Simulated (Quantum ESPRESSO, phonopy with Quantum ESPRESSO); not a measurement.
# BAs (F-43m): phonons against volume, part 6 of 8

Which modes of BAs drive its thermal expansion?

What experiment has found for this phase:
- volume expansion coefficient 11.55 1e-6/K near room temperature (given in “Basic Physical Properties of Cubic Boron Arsenide (three times its linear coefficient)”, 2019, arxiv:1911.11281)
- volume expansion coefficient 10.8 1e-6/K near room temperature (given in “Thermal expansion coefficients of high thermal conducting BAs and BP materials (three times its linear coefficient)”, 2019, arxiv:1906.04101)

Quantum ESPRESSO 7.5; DFT LDA, scalar-relativistic, plane waves, GBRV ultrasoft pseudopotentials.

So far. Step 5 (Zone-centre response): The Born charges sum to zero within 0.086 e; the rest is removed before use. Acoustic frequencies in this log differ from zero by the error of the sum rule, which ph.x does not impose. Step 6 (Forces on a displaced cell): At this level the gap is 1.14 eV on the k-mesh of the self-consistent run, which can miss the band edges.

### Step 8. Lattice dynamics at this volume, V/V0 1

This step: DFT LDA, scalar-relativistic, plane waves, GBRV ultrasoft pseudopotentials (phonopy with Quantum ESPRESSO 4.10.0 / 7.5).

Run time: 15 min. Hardware: 8 threads of Arm Neoverse V1, shared host.

Numbers from this step:

| Quantity | Value |
| --- | --- |
| point group | -43m |
| highest frequency | 736.7 cm⁻¹ |
| Debye temperature from the second moment | 936 K |
| lowest frequency on the path | 0 cm⁻¹ |
| zero-point energy | 0.1648 eV/cell |
| Γ frequencies | 0, 0, 0, 701.8, 701.8, 701.8 cm⁻¹ (negative: imaginary) |

Phonopy, LO-TO term from ph.x's tensors. The phonon branches at the labelled points (cm⁻¹):

```tsv
point	branch 1	branch 2	branch 3	branch 4	branch 5	branch 6
Γ	0	0	0	702	702	706
X	189	189	319	628	628	737
U	186	244	290	632	641	723
jump to K	186	244	290	632	641	723
Γ	0	0	0	702	702	706
L	138	138	310	674	674	710
W	214	250	274	628	646	718
X	189	189	319	628	628	737
```

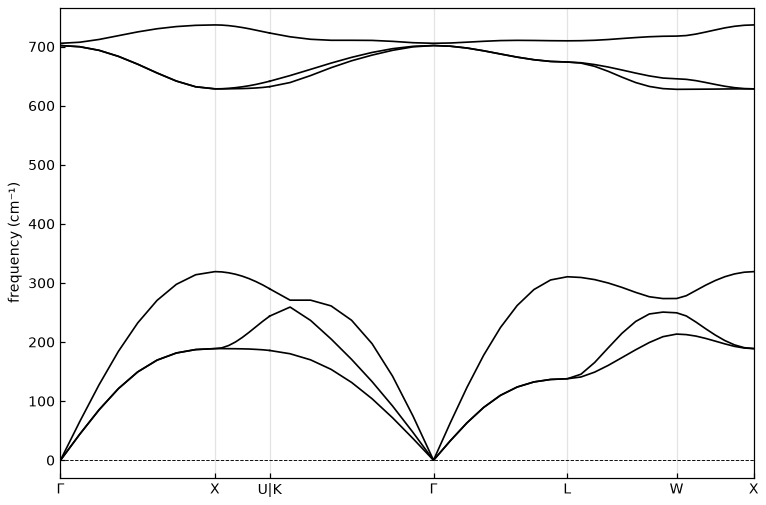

Phonon branches along the path.

Harmonic. Thermo, by row:

```tsv
T (K)	F_vib (meV/atom)	S (J/mol-atom/K)	C_V (J/mol-atom/K)
0	82.37	0	0
50	82.31	0.561	1.79
100	81.37	3.292	6.449
150	78.82	6.57	9.8
200	74.57	9.783	12.61
250	68.7	12.87	15.02
300	61.27	15.78	16.95
350	52.38	18.51	18.47
400	42.11	21.06	19.63
450	30.58	23.43	20.54
500	17.86	25.63	21.24
550	4.05	27.68	21.8
600	-10.8	29.59	22.24
650	-26.6	31.39	22.6
700	-43.31	33.08	22.9
750	-60.87	34.66	23.14
800	-79.23	36.16	23.34
850	-98.34	37.59	23.52
900	-118.2	38.93	23.66
950	-138.7	40.22	23.79
1000	-159.8	41.44	23.89
```

The modes has structure finer than the step of the table below, so its rows give means over 50 cm⁻¹, whole bins alone (the curve runs from -10 to 769 cm⁻¹). Peaks (cm⁻¹: height): As 185.9: 0.0236, 283.8: 0.0227, 670.7: 0.00309; B 660.9: 0.0345, 714.8: 0.0467.

Phonopy on the run's constants, 21x21x21 mesh, Gaussian sigma 5.6 cm⁻¹. Modes against wavenumber; means over each step; values in 1/cm⁻¹/cell:

```tsv
wavenumber (cm⁻¹)	As	B
50	5.6e-4	7.7e-5
100	0.00302	3.8e-4
150	0.0139	0.00143
200	0.0168	0.00128
250	0.00980	4.5e-4
300	0.0121	1.6e-4
350	2.1e-5	0
400	0	0
450	0	0
500	0	0
550	0	0
600	4.7e-5	7.3e-4
650	0.00203	0.0288
700	0.00161	0.0229
```

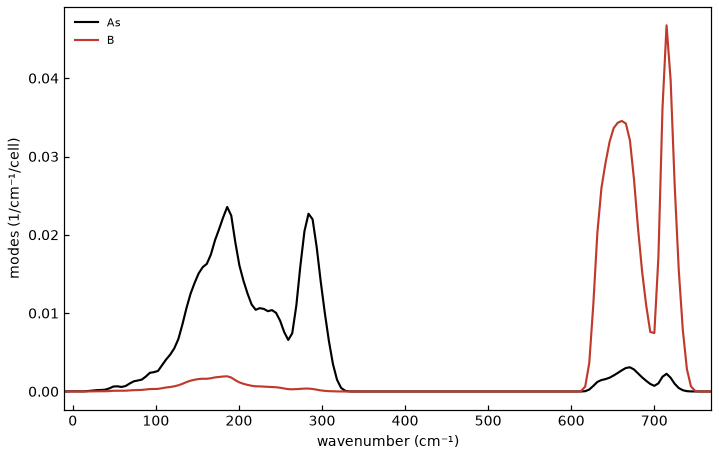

Modes against wavenumber.

No LO-TO term. The modes at Γ (shares of kinetic energy by element, %):

```tsv
mode	frequency (cm⁻¹)	symmetry	B %	As %
1	0.0	T2	13	87
2	0.0	T2	13	87
3	0.0	T2	13	87
4	701.8	T2	87	13
5	701.8	T2	87	13
6	701.8	T2	87	13
```

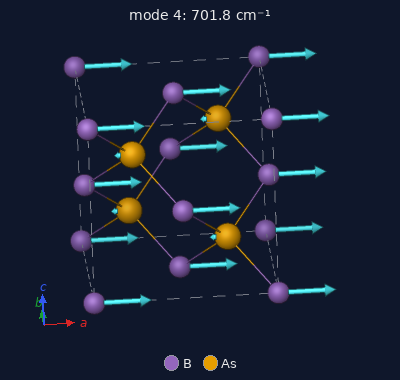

Displacement patterns of mode 4 at Γ; arrows are exaggerated. Bonds to atoms that aren't drawn are left out. Some periodic images of atoms are drawn too.

No mode is imaginary beyond numerical noise along the path.

The time given is that of the 2 pw.x runs on displaced cells behind this step.

The supercell is 8.2 Å across at its narrowest and was not tested against a larger one: only its own wavevectors are exact, and acoustic branches between them, with the entropy at low temperature, can be off.

### Step 9. Ground state at this cell, V/V0 1.015

A tight ground state at this cell gives the energy of this member; its pressure is the stress at this cutoff, which can carry an offset from the finite basis.

This step: DFT LDA, scalar-relativistic, plane waves, GBRV ultrasoft pseudopotentials (Quantum ESPRESSO 7.5).

System of this step: BAs. It takes space group F-43m (No. 216, cubic). Conventional cell: a = 4.772 Å, b = 4.772 Å, c = 4.772 Å, α = 90.00°, β = 90.00°, γ = 90.00°. Nearest to B lie 4 As at 2.07 Å. Nearest to As lie 4 B at 2.07 Å. Farther neighbours are not listed.

The input, scf.in:

```
&CONTROL
  calculation = 'scf'
  prefix      = 'x'
  outdir      = './tmp'
  pseudo_dir  = './pseudo'
  tprnfor     = .true.
  tstress     = .true.
/
&SYSTEM
  ibrav       = 0
  nat         = 2
  ntyp        = 2
  ecutwfc     = 40.0
  ecutrho     = 240.0
  occupations = 'fixed'
  nbnd        = 6
/
&ELECTRONS
  conv_thr         = 1.0d-12
  mixing_beta      = 0.7
  electron_maxstep = 100
/
ATOMIC_SPECIES
 B      10.8100  B.upf
 As     74.9216  As.upf
CELL_PARAMETERS angstrom
     0.000000000    2.386096308    2.386096308
     2.386096308    0.000000000    2.386096308
     2.386096308    2.386096308    0.000000000
ATOMIC_POSITIONS crystal
 B      0.000000000   0.000000000   0.000000000
 As     0.250000000   0.250000000   0.250000000
K_POINTS automatic
 8 8 8 0 0 0
```

Started as:

```console
OMP_NUM_THREADS=1 mpirun -n 8 pw.x -nk 8 -in scf.in > scf.out
```

What it wrote:

```text
[banner, memory and clock lines left out]
Program PWSCF v.7.5

     Message from routine setup:
     using ibrav=0 with symmetry is DISCOURAGED, use correct ibrav instead

     G-vector sticks info

     bravais-lattice index     =            0
     lattice parameter (alat)  =       6.3768  a.u.
     unit-cell volume          =     183.3540 (a.u.)^3
     number of atoms/cell      =            2
     number of atomic types    =            2
     number of electrons       =         8.00
[...]
atom    2 type  2   force =    -0.00000000   -0.00000000    0.00000000

     Total force =     0.000000     Total SCF correction =     0.000000

     Computing stress (Cartesian axis) and pressure

          total   stress  (Ry/bohr**3)                   (kbar)     P=      -21.76
[...]
0.00000000  -0.00014791  -0.00000000            0.00      -21.76       -0.00
  -0.00000000  -0.00000000  -0.00014791           -0.00       -0.00      -21.76

     XML data file, charge density, pseudopotentials, collected wavefunctions
[key lines of the parts left out:]
!    total energy              =     -46.19192980 Ry
convergence has been achieved in  14 iterations
```

Elapsed: 1.6 s, on 8 MPI ranks.

At this level the gap is 1.13 eV on the k-mesh of the self-consistent run, which can miss the band edges.

### Step 10. Zone-centre response

In a polar crystal the Born charges and ε∞ give the long-range dipole term that a finite supercell misses. They are those of this k-mesh and were not tested on a denser one; where the gap is small they converge slowly, and the LO modes with them.

The input, ph.in:

```
phonons
&INPUTPH
  prefix = 'x'
  outdir = './tmp'
  fildyn = 'x.dyn'
  tr2_ph = 1.0d-18
  epsil  = .true.
/
0.000000000 0.000000000 0.000000000
```

scf.in is that of step 9.

Started as:

```console
OMP_NUM_THREADS=1 mpirun -n 8 ph.x -nk 8 -in ph.in > ph.out
```

What it wrote:

```text
[banner, memory and clock lines left out]
Program PHONON v.7.5

     ./tmp/x.save/

     IMPORTANT: XC functional enforced from input :
     Exchange-correlation= PZ
                           (   1   1   0   0   0   0   0)
     Any further DFT definition will be discarded
     Please, verify this is what you really want

     G-vector sticks info

     Reading collected, re-writing distributed wavefunctions in ./tmp/

     Number and degeneracy of irreps per q-point
       N         xq(1)         xq(2)         xq(3)   N irreps
[...]
freq (    1) =      -0.258587 [THz] =      -8.625526 [cm-1]
     freq (    2) =      -0.258587 [THz] =      -8.625526 [cm-1]
     freq (    3) =      -0.258587 [THz] =      -8.625526 [cm-1]
     freq (    4) =      20.723429 [THz] =     691.259176 [cm-1]
     freq (    5) =      20.723429 [THz] =     691.259176 [cm-1]
     freq (    6) =      20.723429 [THz] =     691.259176 [cm-1]
 **************************************************************************

     Mode symmetry, T_d (-43m)  point group:

     freq (   1-   3) =         -8.6  [cm-1]   --> T_2  G_15 P_4   I+R
     freq (   4-   6) =        691.3  [cm-1]   --> T_2  G_15 P_4   I+R
```

It took 11 s on 8 MPI ranks; 84 s of CPU time.

ε∞:

```
10.16  0.00  0.00
 0.00 10.16  0.00
 0.00  0.00 10.16
```

The Born charges sum to zero within 0.087 e; the rest is removed before use. Acoustic frequencies in this log differ from zero by the error of the sum rule, which ph.x does not impose.

### Step 11. A displaced supercell

One atom (for the harmonic constants) or a pair of atoms (for the cubic ones) is moved by a few hundredths of an ångström; the forces on all atoms give a column of force constants. The threshold is tight because the forces are small.

System of this step: BAs. The cell holds 54 atoms: 27 B and 27 As. Its edges and angles: a = 10.123 Å, b = 10.123 Å, c = 10.123 Å, α = 60.0°, β = 60.0°, γ = 60.0°. It derives from BAs, repeated 3×3×3.

The input, disp-00001.in:

```
&CONTROL
  calculation = 'scf'
  prefix      = 'x'
  outdir      = './tmp'
  pseudo_dir  = './pseudo'
  tprnfor     = .true.
  disk_io     = 'none'
/
&SYSTEM
  ibrav       = 0
  nat         = 54
  ntyp        = 2
  ecutwfc     = 40.0
  ecutrho     = 240.0
  occupations = 'fixed'
  nbnd        = 110
/
&ELECTRONS
  conv_thr         = 1.0d-11
  mixing_beta      = 0.7
  electron_maxstep = 100
/
ATOMIC_SPECIES
 B      10.8100  B.upf
 As     74.9216  As.upf
CELL_PARAMETERS angstrom
     0.000000000    7.158288925    7.158288925
     7.158288925    0.000000000    7.158288925
     7.158288925    7.158288925    0.000000000
ATOMIC_POSITIONS crystal
 B      0.001975631   0.000000000   0.000000000
 B      0.333333333   0.000000000   0.000000000
 B      0.666666667   0.000000000   0.000000000
 B      0.000000000   0.333333333   0.000000000
 B      0.333333333   0.333333333   0.000000000
 B      0.666666667   0.333333333   0.000000000
 B      0.000000000   0.666666667   0.000000000
 B      0.333333333   0.666666667   0.000000000
 B      0.666666667   0.666666667   0.000000000
 B      0.000000000   0.000000000   0.333333333
 B      0.333333333   0.000000000   0.333333333
 B      0.666666667   0.000000000   0.333333333
 B      0.000000000   0.333333333   0.333333333
 B      0.333333333   0.333333333   0.333333333
 B      0.666666667   0.333333333   0.333333333
 B      0.000000000   0.666666667   0.333333333
 B      0.333333333   0.666666667   0.333333333
 B      0.666666667   0.666666667   0.333333333
 B      0.000000000   0.000000000   0.666666667
 B      0.333333333   0.000000000   0.666666667
 B      0.666666667   0.000000000   0.666666667
 B      0.000000000   0.333333333   0.666666667
 B      0.333333333   0.333333333   0.666666667
 B      0.666666667   0.333333333   0.666666667
 B      0.000000000   0.666666667   0.666666667
 B      0.333333333   0.666666667   0.666666667
 B      0.666666667   0.666666667   0.666666667
 As     0.083333333   0.083333333   0.083333333
 As     0.416666667   0.083333333   0.083333333
 As     0.750000000   0.083333333   0.083333333
 As     0.083333333   0.416666667   0.083333333
 As     0.416666667   0.416666667   0.083333333
 As     0.750000000   0.416666667   0.083333333
 As     0.083333333   0.750000000   0.083333333
 As     0.416666667   0.750000000   0.083333333
 As     0.750000000   0.750000000   0.083333333
 As     0.083333333   0.083333333   0.416666667
 As     0.416666667   0.083333333   0.416666667
 As     0.750000000   0.083333333   0.416666667
 As     0.083333333   0.416666667   0.416666667
 As     0.416666667   0.416666667   0.416666667
 As     0.750000000   0.416666667   0.416666667
 As     0.083333333   0.750000000   0.416666667
 As     0.416666667   0.750000000   0.416666667
 As     0.750000000   0.750000000   0.416666667
 As     0.083333333   0.083333333   0.750000000
 As     0.416666667   0.083333333   0.750000000
 As     0.750000000   0.083333333   0.750000000
 As     0.083333333   0.416666667   0.750000000
 As     0.416666667   0.416666667   0.750000000
 As     0.750000000   0.416666667   0.750000000
 As     0.083333333   0.750000000   0.750000000
 As     0.416666667   0.750000000   0.750000000
 As     0.750000000   0.750000000   0.750000000
K_POINTS automatic
 3 3 3 0 0 0
```

Started as:

```console
OMP_NUM_THREADS=1 mpirun -n 4 pw.x -nk 4 -in disp-00001.in > disp-00001.out
```

What it wrote:

```text
[banner, memory and clock lines left out]
Program PWSCF v.7.5

     Message from routine setup:
     using ibrav=0 with symmetry is DISCOURAGED, use correct ibrav instead

     G-vector sticks info

     bravais-lattice index     =            0
     lattice parameter (alat)  =      19.1304  a.u.
     unit-cell volume          =    4950.5593 (a.u.)^3
     number of atoms/cell      =           54
     number of atomic types    =            2
     number of electrons       =       216.00
[...]
atom    1 type  1   force =    -0.00034511   -0.00916207   -0.00916207
     atom    2 type  1   force =     0.00021767    0.00029872    0.00029872
     atom    3 type  1   force =    -0.00021366    0.00028419    0.00028419
[...]
atom   53 type  2   force =     0.00007929   -0.00001185   -0.00001185
     atom   54 type  2   force =     0.00000005   -0.00002376   -0.00002376

     Total force =     0.015282     Total SCF correction =     0.000000
     Message from routine punch:
     Nothing written, as per user request (disk_io='none')
[key lines of the parts left out:]
!    total energy              =   -1247.18506961 Ry
convergence has been achieved in  19 iterations
```

It took 16 min on 4 MPI ranks.

### Step 12. Phonons, V/V0 1.015

This step: DFT LDA, scalar-relativistic, plane waves, GBRV ultrasoft pseudopotentials (phonopy with Quantum ESPRESSO 4.10.0 / 7.5).

Run time: 16 min. Hardware: 8 threads; 2.1 h of CPU time.

Phonopy, LO-TO term from ph.x's tensors. The phonon branches at the labelled points (cm⁻¹):

```tsv
point	branch 1	branch 2	branch 3	branch 4	branch 5	branch 6
Γ	0	0	0	691	691	694
X	189	189	314	614	614	724
U	186	242	286	619	628	710
jump to K	186	242	286	619	628	710
Γ	0	0	0	691	691	694
L	138	138	305	662	662	697
W	212	248	269	614	634	704
X	189	189	314	614	614	724
```

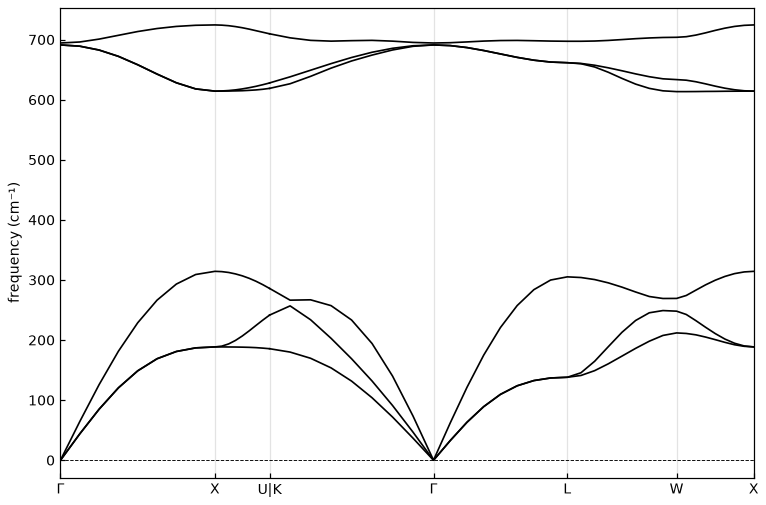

Phonon branches along the path.

No mode is imaginary beyond numerical noise along the path. The highest zone-centre mode (no LO–TO term) moved by -1.5 % for a volume change of +1.5 %.

The time given is that of the 2 pw.x runs on displaced cells behind this step.

### Step 13. Self-consistent run, V/V0 0.985

A tight ground state at this cell gives the energy of this member; its pressure is the stress at this cutoff, which can carry an offset from the finite basis.

This step: DFT LDA, scalar-relativistic, plane waves, GBRV ultrasoft pseudopotentials (Quantum ESPRESSO 7.5).

System of this step: BAs. Symmetry: F-43m, No. 216, cubic system. Conventional cell: a = 4.725 Å, b = 4.725 Å, c = 4.725 Å, α = 90.00°, β = 90.00°, γ = 90.00°. B has 4 As at 2.05 Å nearest. Nearest to As lie 4 B at 2.05 Å. Farther neighbours are not listed.

scf.in, as its differences from that of step 10:

```diff
@@ -26,5 +26,5 @@
 CELL_PARAMETERS angstrom
-     0.000000000    2.386096308    2.386096308
-     2.386096308    0.000000000    2.386096308
-     2.386096308    2.386096308    0.000000000
+     0.000000000    2.362352481    2.362352481
+     2.362352481    0.000000000    2.362352481
+     2.362352481    2.362352481    0.000000000
 ATOMIC_POSITIONS crystal
```

Started as:

```console
OMP_NUM_THREADS=1 mpirun -n 8 pw.x -nk 8 -in scf.in > scf.out
```

What it wrote:

```text
[banner, memory and clock lines left out]
Program PWSCF v.7.5

     Message from routine setup:
     using ibrav=0 with symmetry is DISCOURAGED, use correct ibrav instead

     G-vector sticks info

     bravais-lattice index     =            0
     lattice parameter (alat)  =       6.3133  a.u.
     unit-cell volume          =     177.9347 (a.u.)^3
     number of atoms/cell      =            2
     number of atomic types    =            2
     number of electrons       =         8.00
[...]
atom    2 type  2   force =     0.00000000    0.00000000   -0.00000000

     Total force =     0.000000     Total SCF correction =     0.000000

     Computing stress (Cartesian axis) and pressure

          total   stress  (Ry/bohr**3)                   (kbar)     P=       22.45
[...]
0.00000000   0.00015260  -0.00000000            0.00       22.45       -0.00
   0.00000000  -0.00000000   0.00015260            0.00       -0.00       22.45

     XML data file, charge density, pseudopotentials, collected wavefunctions
[key lines of the parts left out:]
!    total energy              =     -46.19190865 Ry
convergence has been achieved in  16 iterations
```

The job ended after 1.8 s (8 MPI ranks).

The run ends at a pressure of 2.25 GPa.

### Step 14. Born charges and dielectric tensor

In a polar crystal the Born charges and ε∞ give the long-range dipole term that a finite supercell misses. They are those of this k-mesh and were not tested on a denser one; where the gap is small they converge slowly, and the LO modes with them.

ph.in is that of step 10.

scf.in is that of step 13.

Started as:

```console
OMP_NUM_THREADS=1 mpirun -n 8 ph.x -nk 8 -in ph.in > ph.out
```

What it wrote:

```text
[banner, memory and clock lines left out]
Program PHONON v.7.5

     ./tmp/x.save/

     IMPORTANT: XC functional enforced from input :
     Exchange-correlation= PZ
                           (   1   1   0   0   0   0   0)
     Any further DFT definition will be discarded
     Please, verify this is what you really want

     G-vector sticks info

     Reading collected, re-writing distributed wavefunctions in ./tmp/

     Number and degeneracy of irreps per q-point
       N         xq(1)         xq(2)         xq(3)   N irreps
[...]
freq (    1) =      -0.210659 [THz] =      -7.026838 [cm-1]
     freq (    2) =      -0.210659 [THz] =      -7.026838 [cm-1]
     freq (    3) =      -0.210659 [THz] =      -7.026838 [cm-1]
     freq (    4) =      21.369005 [THz] =     712.793292 [cm-1]
     freq (    5) =      21.369005 [THz] =     712.793292 [cm-1]
     freq (    6) =      21.369005 [THz] =     712.793292 [cm-1]
 **************************************************************************

     Mode symmetry, T_d (-43m)  point group:

     freq (   1-   3) =         -7.0  [cm-1]   --> T_2  G_15 P_4   I+R
     freq (   4-   6) =        712.8  [cm-1]   --> T_2  G_15 P_4   I+R
```

Elapsed: 10 s, on 8 MPI ranks.

ε∞:

```
10.02  0.00  0.00
 0.00 10.02  0.00
 0.00  0.00 10.02
```

The Born charges sum to zero within 0.085 e; the rest is removed before use. Acoustic frequencies in this log differ from zero by the error of the sum rule, which ph.x does not impose.

### Step 15. Forces on a displaced cell

One atom (for the harmonic constants) or a pair of atoms (for the cubic ones) is moved by a few hundredths of an ångström; the forces on all atoms give a column of force constants. The threshold is tight because the forces are small.

System of this step: BAs. The cell holds 54 atoms: 27 B and 27 As. Cell: a = 10.023 Å, b = 10.023 Å, c = 10.023 Å, α = 60.0°, β = 60.0°, γ = 60.0°. It derives from BAs, repeated 3×3×3.

disp-00001.in, as its differences from that of step 11:

```diff
@@ -26,7 +26,7 @@
 CELL_PARAMETERS angstrom
-     0.000000000    7.158288925    7.158288925
-     7.158288925    0.000000000    7.158288925
-     7.158288925    7.158288925    0.000000000
+     0.000000000    7.087057444    7.087057444
+     7.087057444    0.000000000    7.087057444
+     7.087057444    7.087057444    0.000000000
 ATOMIC_POSITIONS crystal
- B      0.001975631   0.000000000   0.000000000
+ B      0.001995488   0.000000000   0.000000000
  B      0.333333333   0.000000000   0.000000000
```

Started as:

```console
OMP_NUM_THREADS=1 mpirun -n 4 pw.x -nk 4 -in disp-00001.in > disp-00001.out
```

What it wrote:

```text
[banner, memory and clock lines left out]
Program PWSCF v.7.5

     Message from routine setup:
     using ibrav=0 with symmetry is DISCOURAGED, use correct ibrav instead

     G-vector sticks info

     bravais-lattice index     =            0
     lattice parameter (alat)  =      18.9400  a.u.
     unit-cell volume          =    4804.2374 (a.u.)^3
     number of atoms/cell      =           54
     number of atomic types    =            2
     number of electrons       =       216.00
[...]
atom    1 type  1   force =    -0.00037723   -0.00985708   -0.00985708
     atom    2 type  1   force =     0.00023436    0.00032924    0.00032924
     atom    3 type  1   force =    -0.00023072    0.00031374    0.00031374
[...]
atom   53 type  2   force =     0.00008449   -0.00001479   -0.00001479
     atom   54 type  2   force =     0.00000004   -0.00002413   -0.00002413

     Total force =     0.016506     Total SCF correction =     0.000001
     Message from routine punch:
     Nothing written, as per user request (disk_io='none')
[key lines of the parts left out:]
!    total energy              =   -1247.18452154 Ry
convergence has been achieved in  17 iterations
```

The job ended after 14 min (4 MPI ranks).

[end of part 6 of 8]

[Logs are printed without paths, hosts, clocks, repeated set-up lines and the standing remarks that a program may print on its own settings, such as how far it seeks lower states.]

[Hosts, paths, dates, database ids (printed as entryN), source tags and the programs' standing remarks are cut or masked in the printed files.]

[A step with changed settings may run another functional than the one named; its input shows which.]

[Of the runs on displaced cells, only some may be shown.]
